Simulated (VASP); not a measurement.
# InSb with r2SCAN + rVV10: from relaxation to properties

What structure does InSb take at this level, and what are its properties? The steps: relaxing cell and atoms (r2SCAN + rVV10), second relaxation, density, ELF and potential (r2SCAN + rVV10), bands along the symmetry lines (r2SCAN + rVV10), density of states (r2SCAN + rVV10) and vibrations at Γ (r2SCAN + rVV10). Left out of this account: 1 further run (core levels: core levels are not valid at this level). The start is a cell from a database of measured crystal structures.

Main program and level: VASP 6.6.1; r2SCAN with rVV10; plane waves and PAW (In_d, Sb).

### Step 1. The starting structure

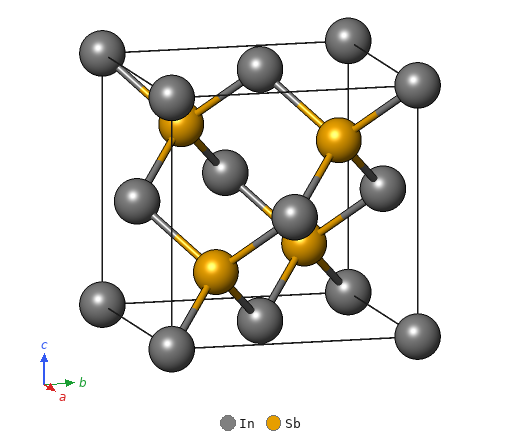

The starting structure, seen slightly off an axis (indium grey, antimony orange). This picture shows the conventional cell, with its axes. Bonds to atoms that aren't drawn are left out. Some periodic images of atoms are drawn too.

### Step 2. Relaxing cell and atoms (r2SCAN + rVV10)

The start need not lie at this functional's minimum. ISIF = 3 frees volume, shape and positions, and EDIFFG sets the threshold on forces and stress at which the search stops. r2SCAN adds the kinetic-energy density, costs more than a GGA and is run with LASPH. LUSE_VDW switches on a nonlocal correlation term for dispersion.

The input, INCAR:

```
SYSTEM = InSb
PREC = Accurate
ENCUT = 400
EDIFF = 1E-06
NELM = 100
ISMEAR = 0
SIGMA = 0.05
LREAL = .FALSE.
ALGO = Normal
METAGGA = R2SCAN
LUSE_VDW = .TRUE.
IVDW_NL = 2
BPARAM = 11.95
CPARAM = 0.0093
LASPH = .TRUE.
NBANDS = 15
LORBIT = 11
LWAVE = .FALSE.
LCHARG = .FALSE.
KPAR = 2
IBRION = 2
NSW = 60
ISIF = 3
EDIFFG = -0.01
```

The input, POSCAR:

```
InSb
1.0
    0.0000000000      3.2391000000      3.2391000000
    3.2391000000      0.0000000000      3.2391000000
    3.2391000000      3.2391000000      0.0000000000
In Sb
1 1
Direct
    0.0000000000      0.0000000000      0.0000000000
    0.2500000000      0.2500000000      0.2500000000
```

The input, KPOINTS:

```
Automatic mesh
0
Gamma
6 6 6
0 0 0
```

Potentials, in the order of the species: In_d and Sb (PBE family, release 64).

Run with:

```bash
> mpirun -np 2 vasp_std
```

Log:

```text
[banner, memory and clock lines left out]
running    2 mpi-ranks, on    1 nodes
 distrk:  each k-point on    1 cores,    2 groups
 distr:  one band on    1 cores,    1 groups

 POSCAR found type information on POSCAR InSb
 POSCAR found :  2 types and       2 ions
|                                                                             |
|               ----> ADVICE to this user running VASP <----                  |
|                                                                             |
|     You have switched on vdW-DFT.                                           |
|     This routine was written and supplied by Jiri Klimes. We recommend      |
|     that you carefully read and cite the following publications:            |
|       J. Klimes, D.R. Bowler, A. Michelides                                 |
|          J. Phys.: Cond Matt. 22 022201 (2010)                              |
|       J. Klimes, D.R. Bowler, A. Michelides                                 |
|          Phys. Rev. B. 83, 195131 (2011)                                    |
|     and references therein.                                                 |
|                                                                             |

|                                                                             |
|               ----> ADVICE to this user running VASP <----                  |
|                                                                             |
|     You enforced a specific xc type in the INCAR file but a different       |
|     [... a line on the potential file left out ...]
|     I HOPE YOU KNOW WHAT YOU ARE DOING!                                     |
|                                                                             |

 LDA part: xc-table for (None), standard interpolation
 POSCAR, INCAR and KPOINTS ok, starting setup
 FFT: planning ... GRIDC
 FFT: planning ... GRID_SOFT
 FFT: planning ... GRID
 WAVECAR not read
 entering main loop
       N       E                     dE             d eps       ncg     rms          rms(c)
Total rVV10 correction in eV:      0.5702025    23.4983124
Total rVV10 correction in eV:      0.5702025    23.4983124
DAV:   1     0.655546026898E+02    0.65555E+02   -0.71026E+03   480   0.102E+03
DAV:   2    -0.442289827040E+02   -0.10978E+03   -0.10702E+03   522   0.271E+02
DAV:   3    -0.510323923486E+02   -0.68034E+01   -0.67778E+01   620   0.755E+01
DAV:   4    -0.512265769594E+02   -0.19418E+00   -0.19415E+00   633   0.147E+01
DAV:   5    -0.512367235719E+02   -0.10147E-01   -0.10146E-01   713   0.260E+00    0.552E+00
Total rVV10 correction in eV:      0.5734952    23.4983140
Total rVV10 correction in eV:      0.5734952    23.4983140
DAV:   6    -0.481482248746E+02    0.30885E+01   -0.13097E+00   613   0.222E+01    0.285E+00
Total rVV10 correction in eV:      0.5800508    23.4983141
Total rVV10 correction in eV:      0.5800508    23.4983141
DAV:   7    -0.481383941615E+02    0.98307E-02   -0.70848E-02   585   0.259E+00    0.169E+00
Total rVV10 correction in eV:      0.5876696    23.4983141
Total rVV10 correction in eV:      0.5876696    23.4983141
DAV:   8    -0.481441509034E+02   -0.57567E-02   -0.25641E-02   578   0.128E+00    0.486E-01
Total rVV10 correction in eV:      0.5887566    23.4983141
Total rVV10 correction in eV:      0.5887566    23.4983141
DAV:   9    -0.481439182364E+02    0.23267E-03   -0.21371E-03   663   0.588E-01    0.177E-01
Total rVV10 correction in eV:      0.5887635    23.4983141
Total rVV10 correction in eV:      0.5887635    23.4983141
DAV:  10    -0.481438855702E+02    0.32666E-04   -0.36983E-04   601   0.177E-01    0.664E-02
Total rVV10 correction in eV:      0.5888383    23.4983141
Total rVV10 correction in eV:      0.5888383    23.4983141
DAV:  11    -0.481438881436E+02   -0.25734E-05   -0.39057E-05   662   0.872E-02    0.549E-02
Total rVV10 correction in eV:      0.5889606    23.4983141
Total rVV10 correction in eV:      0.5889606    23.4983141
DAV:  12    -0.481438875756E+02    0.56807E-06   -0.35727E-06   599   0.149E-02
Total rVV10 correction in eV:      0.5888876    23.4983141
Total rVV10 correction in eV:      0.5888876    23.4983141
Total rVV10 correction in eV:      0.5889129    23.4983141
Total rVV10 correction in eV:      0.5889129    23.4983141
   1 F= -.48143888E+02 E0= -.48143886E+02  d E =-.481439E+02
 curvature:   0.00 expect dE= 0.000E+00 dE for cont linesearch  0.000E+00
 trial: gam= 0.00000 g(F)=  0.269E-45 g(S)=  0.135E-01 ort = 0.000E+00 (trialstep = 0.100E+01)
 search vector abs. value=  0.135E-01
 bond charge predicted
       N       E                     dE             d eps       ncg     rms          rms(c)
Total rVV10 correction in eV:      0.5886847    23.4983141
Total rVV10 correction in eV:      0.5886847    23.4983141
DAV:   1    -0.482932541524E+02   -0.14937E+00   -0.38633E+00   613   0.373E+01    0.251E+00
Total rVV10 correction in eV:      0.5922407    23.4983128
Total rVV10 correction in eV:      0.5922407    23.4983128
DAV:   2    -0.481695705263E+02    0.12368E+00   -0.25161E-01   592   0.102E+01    0.912E-01
Total rVV10 correction in eV:      0.5950116    23.4983128
Total rVV10 correction in eV:      0.5950116    23.4983128
DAV:   3    -0.481490012098E+02    0.20569E-01   -0.63220E-02   599   0.490E+00    0.699E-01
Total rVV10 correction in eV:      0.5950230    23.4983128
Total rVV10 correction in eV:      0.5950230    23.4983128
DAV:   4    -0.481490726568E+02   -0.71447E-04   -0.18623E-03   529   0.379E-01    0.668E-01
Total rVV10 correction in eV:      0.5953648    23.4983128
Total rVV10 correction in eV:      0.5953648    23.4983128
DAV:   5    -0.481484546905E+02    0.61797E-03   -0.31677E-04   530   0.107E-01    0.691E-01
Total rVV10 correction in eV:      0.5966064    23.4983128
Total rVV10 correction in eV:      0.5966064    23.4983128
DAV:   6    -0.481481831152E+02    0.27158E-03   -0.31761E-03   501   0.336E-01    0.487E-01
Total rVV10 correction in eV:      0.5966829    23.4983128
Total rVV10 correction in eV:      0.5966829    23.4983128
DAV:   7    -0.481480178850E+02    0.16523E-03   -0.27073E-04   643   0.129E-01    0.384E-01
Total rVV10 correction in eV:      0.5967482    23.4983128
Total rVV10 correction in eV:      0.5967482    23.4983128
DAV:   8    -0.481482401725E+02   -0.22229E-03   -0.26059E-04   683   0.122E-01    0.503E-01
Total rVV10 correction in eV:      0.5967928    23.4983128
Total rVV10 correction in eV:      0.5967928    23.4983128
DAV:   9    -0.481479468119E+02    0.29336E-03   -0.12611E-03   529   0.286E-01    0.160E-01
Total rVV10 correction in eV:      0.5968223    23.4983128
Total rVV10 correction in eV:      0.5968223    23.4983128
DAV:  10    -0.481480162728E+02   -0.69461E-04   -0.87545E-05   613   0.675E-02    0.130E-01
Total rVV10 correction in eV:      0.5968006    23.4983128
Total rVV10 correction in eV:      0.5968006    23.4983128
DAV:  11    -0.481480193578E+02   -0.30850E-05   -0.89948E-06   717   0.221E-02    0.112E-01
Total rVV10 correction in eV:      0.5967400    23.4983128
Total rVV10 correction in eV:      0.5967400    23.4983128
DAV:  12    -0.481480066252E+02    0.12733E-04   -0.13792E-04   571   0.885E-02    0.259E-02
Total rVV10 correction in eV:      0.5967300    23.4983128
Total rVV10 correction in eV:      0.5967300    23.4983128
DAV:  13    -0.481480104791E+02   -0.38539E-05   -0.11696E-05   592   0.267E-02    0.161E-02
Total rVV10 correction in eV:      0.5967261    23.4983128
Total rVV10 correction in eV:      0.5967261    23.4983128
DAV:  14    -0.481480102558E+02    0.22330E-06   -0.47129E-07   429   0.653E-03
Total rVV10 correction in eV:      0.5967175    23.4983128
Total rVV10 correction in eV:      0.5967175    23.4983128
Total rVV10 correction in eV:      0.5967251    23.4983128
Total rVV10 correction in eV:      0.5967251    23.4983128
   2 F= -.48148010E+02 E0= -.48147828E+02  d E =-.412268E-02
[...]
3 F= -.48148766E+02 E0= -.48148670E+02  d E =-.487831E-02
[...]
4 F= -.48148716E+02 E0= -.48148647E+02  d E =-.482844E-02
 curvature:  -0.32 expect dE=-0.330E-04 dE for cont linesearch -0.330E-04
 ZBRENT: interpolating
 opt :   0.6691  next Energy=   -48.148736 (dE=-0.485E-02)
 bond charge predicted
       N       E                     dE             d eps       ncg     rms          rms(c)
Total rVV10 correction in eV:      0.5939167    23.4983134
Total rVV10 correction in eV:      0.5939167    23.4983134
DAV:   1    -0.481489233221E+02   -0.20696E-03   -0.43411E-03   606   0.121E+00    0.898E-02
Total rVV10 correction in eV:      0.5940345    23.4983133
Total rVV10 correction in eV:      0.5940345    23.4983133
DAV:   2    -0.481487785602E+02    0.14476E-03   -0.30430E-04   592   0.367E-01    0.310E-02
Total rVV10 correction in eV:      0.5941192    23.4983133
Total rVV10 correction in eV:      0.5941192    23.4983133
DAV:   3    -0.481487549943E+02    0.23566E-04   -0.66656E-05   599   0.161E-01    0.246E-02
Total rVV10 correction in eV:      0.5941193    23.4983133
Total rVV10 correction in eV:      0.5941193    23.4983133
DAV:   4    -0.481487550192E+02   -0.24915E-07   -0.18280E-06   355   0.123E-02
Total rVV10 correction in eV:      0.5941810    23.4983133
Total rVV10 correction in eV:      0.5941810    23.4983133
Total rVV10 correction in eV:      0.5941286    23.4983133
Total rVV10 correction in eV:      0.5941286    23.4983133
   5 F= -.48148755E+02 E0= -.48148678E+02  d E =-.486744E-02
 curvature:  -0.19 expect dE=-0.461E-05 dE for cont linesearch -0.461E-05
 trial: gam=-0.04030 g(F)=  0.325E-44 g(S)=  0.238E-04 ort = 0.566E-03 (trialstep = 0.934E+00)
 search vector abs. value=  0.423E-07
 reached required accuracy - stopping structural energy minimisation
```

It took 3 min on 2 MPI ranks of AMD EPYC 7R43, shared host; peak memory 0.51 GiB; 6 min of CPU time.

The logs omit lines about the potential files and the build; timing stands in the text.

OUTCAR, selected parts (step 2):

```text
ion  position               nearest neighbor table
   1  0.000  0.000  0.000-   2 2.81   2 2.81   2 2.81   2 2.81
   2  0.250  0.250  0.250-   1 2.81   1 2.81   1 2.81   1 2.81

  LATTYP: Found a face centered cubic cell.
 ALAT       =     6.4782000000

 Subroutine GETGRP returns: Found 24 space group operations
 (whereof 24 operations were pure point group operations)

The static configuration has the point symmetry T_d .

 Found     16 irreducible k-points:

   k-points           NKPTS =     16   k-points in BZ     NKDIM =     16   number of bands    NBANDS=     15

   dimension x,y,z NGX =    30 NGY =   30 NGZ =   30
   dimension x,y,z NGXF=    60 NGYF=   60 NGZF=   60

   ENCUT  =  400.0 eV  29.40 Ry    5.42 a.u.   7.47  7.47  7.47*2*pi/ulx,y,z

   NELECT =      18.0000    total number of electrons

 k-points in reciprocal lattice and weights: Automatic mesh
   0.00000000  0.00000000  0.00000000       0.005
   0.16666667  0.00000000  0.00000000       0.037
   0.33333333  0.00000000  0.00000000       0.037
   0.50000000  0.00000000  0.00000000       0.019
   0.16666667  0.16666667  0.00000000       0.028
   0.33333333  0.16666667  0.00000000       0.111
   0.50000000  0.16666667  0.00000000       0.111
  -0.33333333  0.16666667  0.00000000       0.111
  -0.16666667  0.16666667  0.00000000       0.056
[...]
-0.33333333  0.33333333  0.16666667       0.111
  -0.33333333  0.50000000  0.16666667       0.056

 average (electrostatic) potential at core
       1-102.0464       2 -92.5231

 E-fermi :   4.7603

 k-point     1 :       0.0000    0.0000    0.0000
  band No.  band energies     occupation
    ...
      5     -10.2536      2.00000
      6      -6.2959      2.00000
      7       4.6990      1.91693
      8       4.6990      1.91687
      9       4.6990      1.91687
     10       4.8010      0.24932
     11       7.8985      0.00000
     12       7.8985      0.00000
     13       7.8985      0.00000
     14      10.7453      0.00000
    ...

 k-point     2 :       0.1667    0.0000    0.0000
  band No.  band energies     occupation
    ...
      5     -10.2538      2.00000
      6      -6.0395      2.00000
      7       2.2740      2.00000
      8       4.3625      2.00000
      9       4.3625      2.00000
     10       5.9115      0.00000
     11       8.3606      0.00000
     12       8.3606      0.00000
     13       8.6768      0.00000
     14      11.8791      0.00000
    ...

 k-point     3 :       0.3333    0.0000    0.0000
  band No.  band energies     occupation
    ...
      5     -10.2531      2.00000
      6      -5.3767      2.00000
      7       0.0395      2.00000
      8       3.8734      2.00000
      9       3.8735      2.00000
     10       5.6282      0.00000
     11       8.7707      0.00000
     12       8.7707      0.00000
     13      10.7968      0.00000
     14      11.7790      0.00000
    ...

  Total        0.0181463      0.0181463      0.0181463      0.0000000      0.0000000      0.0000000
  in kB        0.4189430      0.4189430      0.4189430      0.0000000      0.0000000      0.0000000
  external PRESSURE =       0.4189430 kB  Pullay stress =       0.0000000 kB

  energy-cutoff  :      400.00
  volume of cell :       69.40
      direct lattice vectors                 reciprocal lattice vectors
     0.000000000  3.261651490  3.261651490    -0.153296574  0.153296574  0.153296574
     3.261651490 -0.000000000  3.261651490     0.153296574 -0.153296574  0.153296574
     3.261651490  3.261651490 -0.000000000     0.153296574  0.153296574 -0.153296574

 POSITION                                       TOTAL-FORCE (eV/Angst)
 -----------------------------------------------------------------------------------
      0.00000      0.00000      0.00000         0.000000      0.000000      0.000000
      1.63083      1.63083      1.63083        -0.000000     -0.000000     -0.000000
 -----------------------------------------------------------------------------------
    total drift:                                0.000008      0.000008      0.000008

  FREE ENERGIE OF THE ION-ELECTRON SYSTEM (eV)
  ---------------------------------------------------
  free  energy   TOTEN  =       -48.1487550192 eV

  energy  without entropy=      -48.1486004694  energy(sigma->0) =      -48.14867774

 reached required accuracy - stopping structural energy minimisation

 total charge
# of ion       s       p       d       tot
------------------------------------------
    1        0.853   0.734   9.863  11.451
    2        1.107   1.349   0.020   2.476
--------------------------------------------------
tot          1.961   2.084   9.883  13.927

[... 3 further parts left out ...]
```

The gap is read on the k-mesh alone, so it is an upper bound where the band edges lie off the mesh. The PAW data sets were made with PBE, which is usual practice but a small mismatch for other functionals. The run keeps the 24 symmetry operations of its start, so it cannot find a distortion of lower symmetry.

Relaxation path:

| step | energy less that of the first step (eV) | largest force (eV/Å) | pressure (GPa) | volume (Å³) |
| --- | --- | --- | --- | --- |
| 1 | 0.0000 | 0.0000 | 1.02 | 67.97 |
| 2 | -0.0041 | 0.0000 | -0.36 | 70.11 |
| 3 | -0.0049 | 0.0000 | -0.14 | 69.51 |
| 4 | -0.0048 | 0.0000 | 0.09 | 69.32 |
| 5 | -0.0049 | 0.0000 | 0.04 | 69.40 |

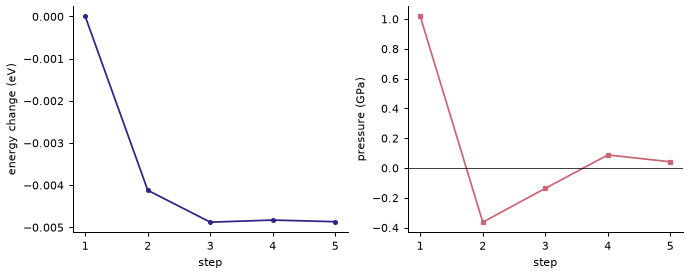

Energy and pressure along the relaxation.

| conventional cell, symmetrised | before | after | change |
| --- | --- | --- | --- |
| a (Å) | 6.478 | 6.523 | +0.7 % |
| b (Å) | 6.478 | 6.523 | +0.7 % |
| c (Å) | 6.478 | 6.523 | +0.7 % |
| volume (Å³/atom) | 33.98 | 34.70 | +2.1 % |

Final coordinates:

```cif
data_structure
_symmetry_space_group_name_H-M 'P 1'
_symmetry_Int_Tables_number 1
_cell_length_a 4.6127
_cell_length_b 4.6127
_cell_length_c 4.6127
_cell_angle_alpha 60.000
_cell_angle_beta 60.000
_cell_angle_gamma 60.000
_cell_volume 69.40
loop_
_atom_site_label
_atom_site_type_symbol
_atom_site_fract_x
_atom_site_fract_y
_atom_site_fract_z
_atom_site_occupancy
In1 In 0.00000 0.00000 0.00000 1
Sb2 Sb 0.25000 0.25000 0.25000 1
```

Numbers from this step:

| Quantity | Value |
| --- | --- |
| electrons | 18 |
| bands | 15 |
| irreducible k-points | 16 |
| symmetry operations | 24 |
| free energy (TOTEN) | -48.15 eV |
| energy at zero smearing | -48.15 eV |
| Fermi energy | 4.760 eV |
| pressure | 0.04189 GPa |
| metallic | no |
| valence top at k | 0, 0, 0 |
| conduction bottom at k | 0, 0, 0 |
| least direct gap at k | 0, 0, 0 |
| SCF cycles over all ionic steps | 45 |
| gap on the k-mesh | 0.1020 eV |
| least direct gap on the k-mesh | 0.1020 eV |

It ends with forces that vanish by symmetry and a pressure of 0.04 GPa. The volume lies +2.1 % from that of the database's start.

(Part 1 of 4 ends here.)

[Lines on the potential files, build, host, timing and source positions are cut from VASP's logs without a mark.]

[Logs are printed without paths, hosts, clocks, repeated set-up lines and the standing remarks that a program may print on its own settings, such as how far it seeks lower states.]

[Hosts, paths, dates, database ids (printed as entryN), source tags and the programs' standing remarks are cut or masked in the printed files.]

[A measured line is paired with the nearest computed mode of its activity, which favours agreement.]

[In band tables of VASP the shares of atoms and orbitals are scaled to a sum of 1 inside the atoms' spheres.]
